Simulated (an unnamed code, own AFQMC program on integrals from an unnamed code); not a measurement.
# The oxygen atom (triplet): AFQMC on the coupled-cluster ladder, 6-31G

How near does AFQMC come to the top of the ladder for the oxygen atom (triplet)?

The runs use the unnamed code, Gaussian basis, and an in-house AFQMC program on its integrals; all values are calculated; 6-31G, frozen cores.

The runs, in order: Full CI; PBE (unrestricted); r2SCAN (unrestricted); PBE0 (unrestricted); B3LYP (unrestricted); wB97M-V (unrestricted); B2PLYP (unrestricted); CCSD(T) on UHF; Full CI; Full CI (quintet); CCSDT(Q) on UHF; CCSDTQ on UHF; Phaseless AFQMC, CISD trial on UHF; Phaseless AFQMC, single-determinant trial on UHF; Free-projection AFQMC, CISD trial on UHF.

## Step 1: The atom

A free atom, in its lowest state of this spin that the program finds.

1 atom, charge 0, spin multiplicity 3.

## Step 2: Full CI

Contents of in.yaml:

```yaml
crystal:
  periodic: [false, false, false]
  atoms:
    - {symbol: O, position_ang: [0.000000, 0.000000, 0.000000]}
basis:
  gaussian: {orbitals: 6-31G}
magnetization: {spin_polarized: false, initial_magnetization: 2}
correlation: {method: fci, electrons: outside_noble_gas}
```

Launch:

```console
$ dft run in.yaml --threads 1 --pin off --events-out ev --progress --plain --max-ram 16896MiB --backend cuda --devices 0, --max-vram 18GiB
```

Log:

```text
Functional definition: HF
  name "HF"
  cite "Fock, Z. Phys. 61, 126 (1930) doi:10.1007/BF01340294"
  parent pbe
  exchange = exact_x
  correlation = 0
42 factors; integrals over basis functions are off by at most 4.7e-8 eV
mean field evaluation 1: about -2034.5044 eV, gradient 8.6e0 eV
mean field evaluation 2: about -2034.5044 eV, gradient 8.6e0 eV
mean field evaluation 4: about -2034.8179 eV, gradient 6.6e-1 eV
mean field evaluation 8: about -2034.8194 eV, gradient 1.9e-4 eV
mean field evaluation 16: about -2034.8194 eV, gradient 9.1e-7 eV
mean field -2034.81941409 eV, -74.7782342178 hartree, gradient 1.2e-6 eV, S^2 2.000000; 3 other end points of the search recorded, 0 dependent functions left out
mean field evaluation 32: about -2034.8615 eV, gradient 1.6e0 eV
1 core orbitals not correlated: weight in the atoms' cores, before any rotation towards them, 1.000 or more for the frozen orbitals, at most 0.000 for the correlated occupied ones
reference -2034.81941409 eV, -74.7782342178 hartree; 4, 2 occupied and 4, 6 virtual orbitals, 42 factors
state -2036.46085669 eV, -74.8385561204 hartree
Total energy: -2036.46085669 eV, -74.8385561204 hartree
```

It took 2 s on 1 × NVIDIA H100 80GB HBM3 with 1 thread of AMD EPYC 7R13 (Zen 3), shared host.

From the report: 392 determinants, symmetry B3g.

## Step 3: PBE (unrestricted)

Contents of in.yaml:

```yaml
crystal:
  periodic: [false, false, false]
  atoms:
    - {symbol: O, position_ang: [0.000000, 0.000000, 0.000000]}
basis:
  gaussian: {orbitals: 6-31G}
magnetization: {spin_polarized: true, initial_magnetization: 2}
hamiltonian: {xc: {name: PBE}}
output: {orbitals: {seedname: orbitals}}
```

Launch:

```console
$ dft run in.yaml --threads 1 --pin off --events-out ev --progress --plain --max-ram 5632MiB --backend cpu
```

Log:

```text
Functional definition: PBE
  name "PBE"
  cite "Perdew, Burke & Ernzerhof, Phys. Rev. Lett. 77, 3865 (1996) doi:10.1103/PhysRevLett.77.3865"
  parent pbe
  parameter kappa = 0.804
  parameter beta = 0.06672455060314922
  exchange = pbe_x(kappa = kappa, mu = beta*pi^2/3)
  correlation = pbe_c(beta = beta)
35 factors; integrals over basis functions are off by at most 2.0e-4 eV
mean field evaluation 1: about -2039.9130 eV, gradient 6.3e0 eV
mean field evaluation 2: about -2039.9438 eV, gradient 5.8e0 eV
mean field evaluation 4: about -2040.0720 eV, gradient 6.5e-2 eV
mean field evaluation 8: about -2040.0717 eV, gradient 4.7e-4 eV
mean field evaluation 16: about -2040.0717 eV, gradient 6.6e-5 eV
mean field evaluation 32: about -2040.0717 eV, gradient 7.0e-6 eV
mean field -2040.07167761 eV, -74.9712513421 hartree, gradient 5.2e-5 eV, S^2 2.001048; 4 other end points of the search recorded, 0 dependent functions left out
reference -2040.07168423 eV, -74.9712515852 hartree; 5, 3 occupied and 4, 6 virtual orbitals, 35 factors
Total energy: -2040.07168423 eV, -74.9712515852 hartree
```

Run time: 0.25 s. Hardware: 1 thread of AMD EPYC 7R13 (Zen 3), shared host.

From the report: ⟨S²⟩ of the determinant 2.001 (pure triplet: 2.00).

## Step 4: r2SCAN (unrestricted)

in.yaml, as its differences from that of step 3:

```diff
@@ -7,3 +7,2 @@
 magnetization: {spin_polarized: true, initial_magnetization: 2}
-hamiltonian: {xc: {name: PBE}}
-output: {orbitals: {seedname: orbitals}}
+hamiltonian: {xc: {name: r2SCAN}}
```

Launched as before.

Log:

```text
Functional definition: r2SCAN
  name "r2SCAN"
  cite "Furness, Kaplan, Ning, Perdew & Sun, J. Phys. Chem. Lett. 11, 8208 (2020) doi:10.1021/acs.jpclett.0c02405"
  cite "Furness, Kaplan, Ning, Perdew & Sun, J. Phys. Chem. Lett. 11, 9248 (2020) doi:10.1021/acs.jpclett.0c03077"
  parent r2scan
  parameter k0 = 0.174
  parameter k1 = 0.065
  parameter a1 = 4.9479
  exchange = r2scan_x(k0 = k0, k1 = k1, a1 = a1)
  correlation = r2scan_c
35 factors; integrals over basis functions are off by at most 2.0e-4 eV
mean field evaluation 1: about -2041.3183 eV, gradient 4.9e0 eV
mean field evaluation 2: about -2041.3612 eV, gradient 3.6e0 eV
mean field evaluation 4: about -2041.4124 eV, gradient 1.4e-1 eV
mean field evaluation 8: about -2041.4151 eV, gradient 1.1e-3 eV
mean field -2041.41507136 eV, -75.0206201518 hartree, gradient 1.4e-5 eV, S^2 2.001994; 0 other end points of the search recorded, 0 dependent functions left out
reference -2041.41507305 eV, -75.0206202136 hartree; 5, 3 occupied and 4, 6 virtual orbitals, 35 factors
Total energy: -2041.41507305 eV, -75.0206202136 hartree
```

It took 0.27 s on 1 thread of AMD EPYC 7R13 (Zen 3), shared host.

From the report: ⟨S²⟩ of the determinant 2.002 (pure triplet: 2.00).

## Step 5: PBE0 (unrestricted)

in.yaml, as its differences from that of step 4:

```diff
@@ -7,2 +7,3 @@
 magnetization: {spin_polarized: true, initial_magnetization: 2}
-hamiltonian: {xc: {name: r2SCAN}}
+hamiltonian: {xc: {name: PBE0}}
+output: {orbitals: {seedname: orbitals}}
```

Launched as before.

Log:

```text
Functional definition: PBE0
  name "PBE0"
  cite "Adamo & Barone, J. Chem. Phys. 110, 6158 (1999) doi:10.1063/1.478522"
  cite "Perdew, Burke & Ernzerhof, Phys. Rev. Lett. 77, 3865 (1996) doi:10.1103/PhysRevLett.77.3865"
  parent pbe
  parameter a = 0.25
  parameter kappa = 0.804
  parameter beta = 0.06672455060314922
  exchange = (1 - a)*pbe_x(kappa = kappa, mu = beta*pi^2/3) + a*exact_x
  correlation = pbe_c(beta = beta)
35 factors; integrals over basis functions are off by at most 2.0e-4 eV
mean field evaluation 1: about -2040.3202 eV, gradient 3.7e0 eV
mean field evaluation 2: about -2040.3589 eV, gradient 2.2e0 eV
mean field evaluation 4: about -2040.3775 eV, gradient 2.2e-1 eV
mean field evaluation 8: about -2040.3778 eV, gradient 1.9e-3 eV
mean field -2040.37776568 eV, -74.9824998710 hartree, gradient 5.3e-5 eV, S^2 2.001331; 0 other end points of the search recorded, 0 dependent functions left out
reference -2040.37777065 eV, -74.9825000537 hartree; 5, 3 occupied and 4, 6 virtual orbitals, 35 factors
Total energy: -2040.37777065 eV, -74.9825000537 hartree
```

Wall time 0.12 s (1 thread of AMD EPYC 7R13 (Zen 3), shared host).

From the report: ⟨S²⟩ of the determinant 2.001 (pure triplet: 2.00).

## Step 6: B3LYP (unrestricted)

in.yaml, as its differences from that of step 5:

```diff
@@ -7,3 +7,2 @@
 magnetization: {spin_polarized: true, initial_magnetization: 2}
-hamiltonian: {xc: {name: PBE0}}
-output: {orbitals: {seedname: orbitals}}
+hamiltonian: {xc: {name: B3LYP}}
```

Same command.

Log, shortened:

```text
Functional definition: B3LYP
  name "B3LYP"
  cite "Stephens, Devlin, Chabalowski & Frisch, J. Phys. Chem. 98, 11623 (1994) doi:10.1021/j100096a001"
  cite "Becke, Phys. Rev. A 38, 3098 (1988) doi:10.1103/PhysRevA.38.3098"
  cite "Lee, Yang & Parr, Phys. Rev. B 37, 785 (1988) doi:10.1103/PhysRevB.37.785"
  cite "Vosko, Wilk & Nusair, Can. J. Phys. 58, 1200 (1980) doi:10.1139/p80-159"
[...]
35 factors; integrals over basis functions are off by at most 2.0e-4 eV
[...]
mean field -2042.44114132 eV, -75.0583275273 hartree, gradient 4.6e-6 eV, S^2 2.001493; 0 other end points of the search recorded, 0 dependent functions left out
reference -2042.44120439 eV, -75.0583298451 hartree; 5, 3 occupied and 4, 6 virtual orbitals, 35 factors
Total energy: -2042.44120439 eV, -75.0583298451 hartree
```

Wall time 0.12 s (1 thread of AMD EPYC 7R13 (Zen 3), shared host).

From the report: ⟨S²⟩ of the determinant 2.001 (pure triplet: 2.00).

## Step 7: wB97M-V (unrestricted)

in.yaml, as its differences from that of step 6:

```diff
@@ -7,2 +7,3 @@
 magnetization: {spin_polarized: true, initial_magnetization: 2}
-hamiltonian: {xc: {name: B3LYP}}
+hamiltonian: {xc: {name: wB97M-V}}
+output: {orbitals: {seedname: orbitals}}
```

Launched as before.

Log, shortened:

```text
Functional definition: wB97M-V
  name "wB97M-V"
  cite "Mardirossian & Head-Gordon, J. Chem. Phys. 144, 214110 (2016) doi:10.1063/1.4952647"
  cite "Becke, J. Chem. Phys. 107, 8554 (1997) doi:10.1063/1.475007"
  cite "Vydrov & Van Voorhis, J. Chem. Phys. 133, 244103 (2010) doi:10.1063/1.3521275"
  # Of w^i u^j: cxij and so on, Table III.
[...]
  gx(w, u) = 1 - cx + cx01*u + cx10*w
  gss(w, u) = css00 + css04*u^4 + css10*w + css20*w^2 + css43*w^4*u^3
  gos(w, u) = cos00 + cos10*w + (cos20 + cos21*u)*w^2 + (cos60 + cos61*u)*w^6
[...]
      + integral(e_c_pw_mod_opposite_spin*gos(b97_w_opposite, b97_u_opposite)) + vv10(b, c)
35 factors; integrals over basis functions are off by at most 2.0e-4 eV
20 factors; integrals over basis functions are off by at most 1.2e-5 eV
[...]
mean field -2041.94095624 eV, -75.0399460646 hartree, gradient 1.0e-5 eV, S^2 2.001951; 0 other end points of the search recorded, 0 dependent functions left out
reference -2041.94096346 eV, -75.0399463299 hartree; 5, 3 occupied and 4, 6 virtual orbitals, 35 factors
Total energy: -2041.94096346 eV, -75.0399463299 hartree
```

It took 0.3 s on 1 thread of AMD EPYC 7R13 (Zen 3), shared host.

From the report: ⟨S²⟩ of the determinant 2.002 (pure triplet: 2.00).

## Step 8: B2PLYP (unrestricted)

Contents of in.yaml:

```yaml
crystal:
  periodic: [false, false, false]
  atoms:
    - {symbol: O, position_ang: [0.000000, 0.000000, 0.000000]}
basis:
  gaussian: {orbitals: 6-31G}
magnetization: {spin_polarized: true, initial_magnetization: 2}
hamiltonian: {xc: {name: B2PLYP}}
correlation: {electrons: outside_noble_gas}
```

The command is unchanged.

Log, shortened:

```text
Functional definition: B2PLYP
  name "B2PLYP"
  cite "Grimme, J. Chem. Phys. 124, 034108 (2006) doi:10.1063/1.2148954"
  cite "Becke, Phys. Rev. A 38, 3098 (1988) doi:10.1103/PhysRevA.38.3098"
  cite "Lee, Yang & Parr, Phys. Rev. B 37, 785 (1988) doi:10.1103/PhysRevB.37.785"
[...]
35 factors; integrals over basis functions are off by at most 2.0e-4 eV
[...]
mean field -2040.07659108 eV, -74.9714319085 hartree, gradient 2.3e-7 eV, S^2 2.002080; 0 other end points of the search recorded, 0 dependent functions left out
1 core orbitals not correlated: weight in the atoms' cores, before any rotation towards them, 1.000 or more for the frozen orbitals, at most 0.000 for the correlated occupied ones
reference -2040.07663144 eV, -74.9714333919 hartree; 4, 2 occupied and 4, 6 virtual orbitals, 35 factors
second order -1.61004541 eV of doubles, -0.00000000 eV of singles
Total energy: -2040.51134370 eV, -74.9874087728 hartree
```

It took 0.12 s on 1 thread of AMD EPYC 7R13 (Zen 3), shared host.

From the report: ⟨S²⟩ of the determinant 2.002 (pure triplet: 2.00).

## Step 9: CCSD(T) on UHF

Contents of in.yaml:

```yaml
crystal:
  periodic: [false, false, false]
  atoms:
    - {symbol: O, position_ang: [0.000000, 0.000000, 0.000000]}
basis:
  gaussian: {orbitals: 6-31G}
magnetization: {spin_polarized: true, initial_magnetization: 2}
correlation: {method: ccsd_t, electrons: outside_noble_gas, hamiltonian_folder: ham}
```

Launch:

```console
$ dft run in.yaml --threads 1 --pin off --events-out ev --progress --plain --max-ram 16896MiB --backend cuda --devices 0, --max-vram 18GiB
```

Log, shortened:

```text
Functional definition: HF
  name "HF"
  cite "Fock, Z. Phys. 61, 126 (1930) doi:10.1007/BF01340294"
  parent pbe
[...]
35 factors; integrals over basis functions are off by at most 2.0e-4 eV
[...]
mean field -2034.87589105 eV, -74.7803097075 hartree, gradient 1.5e-6 eV, S^2 2.003464; 4 other end points of the search recorded, 0 dependent functions left out
1 core orbitals not correlated: weight in the atoms' cores, before any rotation towards them, 1.000 or more for the frozen orbitals, at most 0.000 for the correlated occupied ones
reference -2034.87589105 eV, -74.7803097075 hartree; 4, 2 occupied and 4, 6 virtual orbitals, 35 factors
second order -1.35379350 eV of doubles, -0.00000000 eV of singles
cycle   1  -1.51642535 eV  change   -1.6e-1 eV  update   2.2e-2
[...]
cycle   8  -1.57428709 eV  change   -1.4e-6 eV  update   1.8e-7
perturbative correction -0.00914158 eV, -0.0003359470 hartree
Total energy: -2036.45931972 eV, -74.8384996378 hartree
```

Wall time 2.6 s (1 × NVIDIA H100 80GB HBM3 with 1 thread of AMD EPYC 7R13 (Zen 3), shared host).

From the report: ⟨S²⟩ of the determinant 2.003 (pure triplet: 2.00); correlation -1.5834 eV; T1 0.004; largest double amplitude 0.06.

This run also writes the integrals to the folder ham.

## Step 10: Full CI

Contents of in.yaml:

```yaml
hamiltonian:
  integrals:
    folder: ../ham
correlation: {method: fci}
```

The command is unchanged.

Log:

```text
Functional definition: HF
  name "HF"
  cite "Fock, Z. Phys. 61, 126 (1930) doi:10.1007/BF01340294"
  parent pbe
  exchange = exact_x
  correlation = 0
reference -2034.87589105 eV, -74.7803097075 hartree; 4, 2 occupied and 4, 6 virtual orbitals, 35 factors
state -2036.46188999 eV, -74.8385940936 hartree
Total energy: -2036.46188999 eV, -74.8385940936 hartree
```

Wall time 0.97 s (1 × NVIDIA H100 80GB HBM3 with 1 thread of AMD EPYC 7R13 (Zen 3), shared host).

From the report: 248 determinants.

## Step 11: Full CI (quintet)

Contents of in.yaml:

```yaml
crystal:
  periodic: [false, false, false]
  atoms:
    - {symbol: O, position_ang: [0.000000, 0.000000, 0.000000]}
basis:
  gaussian: {orbitals: 6-31G}
magnetization: {spin_polarized: false, initial_magnetization: 4}
correlation: {method: fci, electrons: outside_noble_gas}
```

Launched as before.

Log, shortened:

```text
Functional definition: HF
  name "HF"
  cite "Fock, Z. Phys. 61, 126 (1930) doi:10.1007/BF01340294"
  parent pbe
[...]
42 factors; integrals over basis functions are off by at most 4.7e-8 eV
[...]
mean field -2008.54113354 eV, -73.8125252196 hartree, gradient 2.9e-6 eV, S^2 6.000000; 5 other end points of the search recorded, 0 dependent functions left out
[...]
1 core orbitals not correlated: weight in the atoms' cores, before any rotation towards them, 1.000 or more for the frozen orbitals, at most 0.000 for the correlated occupied ones
reference -2008.54113354 eV, -73.8125252196 hartree; 5, 1 occupied and 3, 7 virtual orbitals, 42 factors
state -2009.72582290 eV, -73.8560617506 hartree
Total energy: -2009.72582290 eV, -73.8560617506 hartree
```

It took 2.2 s on 1 × NVIDIA H100 80GB HBM3 with 1 thread of AMD EPYC 7R13 (Zen 3), shared host.

From the report: 56 determinants, symmetry B1g.

## Step 12: CCSDT(Q) on UHF

Contents of in.yaml:

```yaml
crystal:
  periodic: [false, false, false]
  atoms:
    - {symbol: O, position_ang: [0.000000, 0.000000, 0.000000]}
basis:
  gaussian: {orbitals: 6-31G}
magnetization: {spin_polarized: true, initial_magnetization: 2}
correlation: {method: ccsdt_q, electrons: outside_noble_gas}
```

Same command.

Log, shortened:

```text
Functional definition: HF
  name "HF"
  cite "Fock, Z. Phys. 61, 126 (1930) doi:10.1007/BF01340294"
  parent pbe
[...]
42 factors; integrals over basis functions are off by at most 4.7e-8 eV
[...]
mean field -2034.87589613 eV, -74.7803098944 hartree, gradient 1.5e-6 eV, S^2 2.003464; 4 other end points of the search recorded, 0 dependent functions left out
1 core orbitals not correlated: weight in the atoms' cores, before any rotation towards them, 1.000 or more for the frozen orbitals, at most 0.000 for the correlated occupied ones
reference -2034.87589613 eV, -74.7803098944 hartree; 4, 2 occupied and 4, 6 virtual orbitals, 42 factors
second order -1.35386156 eV of doubles, -0.00000000 eV of singles
cycle   1  -1.51649347 eV  change   -1.6e-1 eV  update   2.3e-2
[...]
cycle   9  -1.58535557 eV  change   -3.9e-8 eV  update   6.0e-8
perturbative correction -0.00055966 eV, -0.0000205670 hartree
Total energy: -2036.46181135 eV, -74.8385912038 hartree
```

It took 2.9 s on 1 × NVIDIA H100 80GB HBM3 with 1 thread of AMD EPYC 7R13 (Zen 3), shared host.

From the report: ⟨S²⟩ of the determinant 2.003 (pure triplet: 2.00); correlation -1.5859 eV; T1 0.003; largest double amplitude 0.06.

## Step 13: CCSDTQ on UHF

in.yaml, as its differences from that of step 12:

```diff
@@ -7,2 +7,2 @@
 magnetization: {spin_polarized: true, initial_magnetization: 2}
-correlation: {method: ccsdt_q, electrons: outside_noble_gas}
+correlation: {method: ccsdtq, electrons: outside_noble_gas}
```

The command is unchanged.

Log, shortened:

```text
Functional definition: HF
  name "HF"
  cite "Fock, Z. Phys. 61, 126 (1930) doi:10.1007/BF01340294"
  parent pbe
[...]
42 factors; integrals over basis functions are off by at most 4.7e-8 eV
[...]
mean field -2034.87589613 eV, -74.7803098944 hartree, gradient 1.5e-6 eV, S^2 2.003464; 4 other end points of the search recorded, 0 dependent functions left out
1 core orbitals not correlated: weight in the atoms' cores, before any rotation towards them, 1.000 or more for the frozen orbitals, at most 0.000 for the correlated occupied ones
reference -2034.87589613 eV, -74.7803098944 hartree; 4, 2 occupied and 4, 6 virtual orbitals, 42 factors
second order -1.35386156 eV of doubles, -0.00000000 eV of singles
cycle   1  -1.51649361 eV  change   -1.6e-1 eV  update   2.3e-2
[...]
cycle   9  -1.58599626 eV  change    2.0e-7 eV  update   8.8e-8
Total energy: -2036.46189239 eV, -74.8385941817 hartree
```

Wall time 4.9 s (1 × NVIDIA H100 80GB HBM3 with 1 thread of AMD EPYC 7R13 (Zen 3), shared host).

From the report: ⟨S²⟩ of the determinant 2.003 (pure triplet: 2.00); correlation -1.5860 eV; T1 0.003; largest double amplitude 0.06.

## Step 14: Phaseless AFQMC, CISD trial on UHF

It reads the integrals that the CCSD(T) run on this determinant wrote.

Launch:

```console
$ afqmc ham --method phaseless --trial cisd --walkers 4000 --populations 20 --least-time 60 --time-step 0.005 --steps-per-block 50 --equilibration-blocks 28 --max-blocks 4000 --target-error 9e-05 --factor-cut 1e-05 --start spin_pure --seed 8567 --release-times 0.24,0.5,1,1.5 --release-step 0.02 --release-every 3 --taylor-order 6
```

Log:

```text
orbitals 8  electrons 4 2  factors 30 of 35
reference energy -74.78030971 Eh
CCSD correlation -0.05785399 Eh in 8 cycles, weight of the determinant in the CISD state 0.9815
energy of the start -74.838160 Eh
 block  time / (1/Eh)  mean weight  energy / Eh
     1     0.250  1.0001  -74.838138
     2     0.500  1.0000  -74.838258
     3     0.750  0.9997  -74.838531
     4     1.000  0.9997  -74.838591
     5     1.250  0.9998  -74.838567
     6     1.500  0.9997  -74.838478
     7     1.750  1.0000  -74.838689
     8     2.000  1.0001  -74.838642
     9     2.250  1.0001  -74.838741
    10     2.500  1.0000  -74.838692
    11     2.750  0.9998  -74.838701
    12     3.000  0.9998  -74.838599
    13     3.250  0.9999  -74.838548
    14     3.500  1.0000  -74.838358
    15     3.750  0.9998  -74.838501
    16     4.000  1.0000  -74.838728
    17     4.250  1.0000  -74.838840
    18     4.500  1.0002  -74.838654
    19     4.750  0.9999  -74.838704
    20     5.000  1.0001  -74.838538
    21     5.250  1.0001  -74.838622
    22     5.500  1.0000  -74.838618
    23     5.750  0.9999  -74.838687
    24     6.000  1.0000  -74.838622
    25     6.250  1.0000  -74.838530
    26     6.500  1.0000  -74.838651
    27     6.750  1.0000  -74.838619
    28     7.000  1.0001  -74.838526
    29     7.250  1.0000  -74.838648
    30     7.500  0.9996  -74.838475
    31     7.750  1.0000  -74.838581
    32     8.000  1.0001  -74.838679
    33     8.250  0.9998  -74.838582
    34     8.500  1.0002  -74.838727
    35     8.750  1.0001  -74.838509
    36     9.000  1.0002  -74.838597
    37     9.250  1.0002  -74.838616
    38     9.500  1.0003  -74.838725
    39     9.750  0.9999  -74.838681
    40    10.000  0.9995  -74.838492
    41    10.250  1.0000  -74.838487
    42    10.500  0.9998  -74.838538
    43    10.750  1.0000  -74.838585
    44    11.000  1.0000  -74.838674
    45    11.250  1.0000  -74.838667
    46    11.500  1.0001  -74.838614
    47    11.750  0.9997  -74.838594
    48    12.000  1.0001  -74.838613
    49    12.250  1.0004  -74.838585
    50    12.500  1.0001  -74.838695
    51    12.750  1.0000  -74.838606
    52    13.000  1.0001  -74.838649
    53    13.250  1.0001  -74.838561
    54    13.500  0.9999  -74.838530
    55    13.750  0.9999  -74.838461
    56    14.000  1.0002  -74.838607
    57    14.250  0.9997  -74.838525
    58    14.500  1.0000  -74.838582
    59    14.750  1.0002  -74.838605
    60    15.000  0.9998  -74.838557
    61    15.250  1.0001  -74.838676
    62    15.500  0.9998  -74.838591
    63    15.750  1.0001  -74.838592
    64    16.000  1.0002  -74.838552
    65    16.250  1.0000  -74.838466
    66    16.500  1.0000  -74.838544
    67    16.750  0.9997  -74.838510
    68    17.000  1.0001  -74.838569
    69    17.250  0.9999  -74.838548
    70    17.500  1.0000  -74.838648
    71    17.750  1.0003  -74.838592
    72    18.000  0.9998  -74.838919
    73    18.250  0.9996  -74.838727
    74    18.500  1.0002  -74.838632
    75    18.750  0.9996  -74.838723
    76    19.000  1.0001  -74.838675
    77    19.250  0.9999  -74.838606
    78    19.500  1.0000  -74.838511
error from the spread of 20 populations
released: time / (1/Eh)  energy / Eh  error  mean overlap
  0.24  -74.838591  0.000011  0.9998
  0.50  -74.838624  0.000012  0.9998
  1.00  -74.838613  0.000015  0.9985
  1.50  -74.838607  0.000011  0.9963
energy -74.838603 +/- 0.000023 Eh
```

Energy -2036.4621 ± 0.0006 eV. Caveats: constraint bias not in the error.

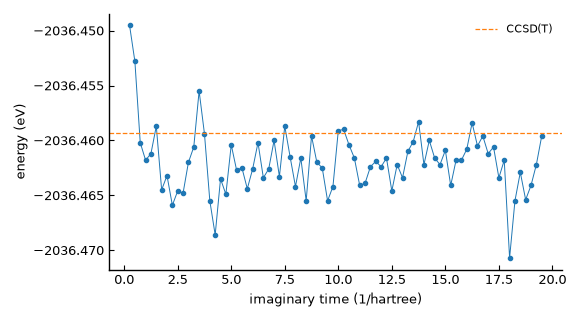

Block energies along the walk.

(Part 1 of 2 ends here.)
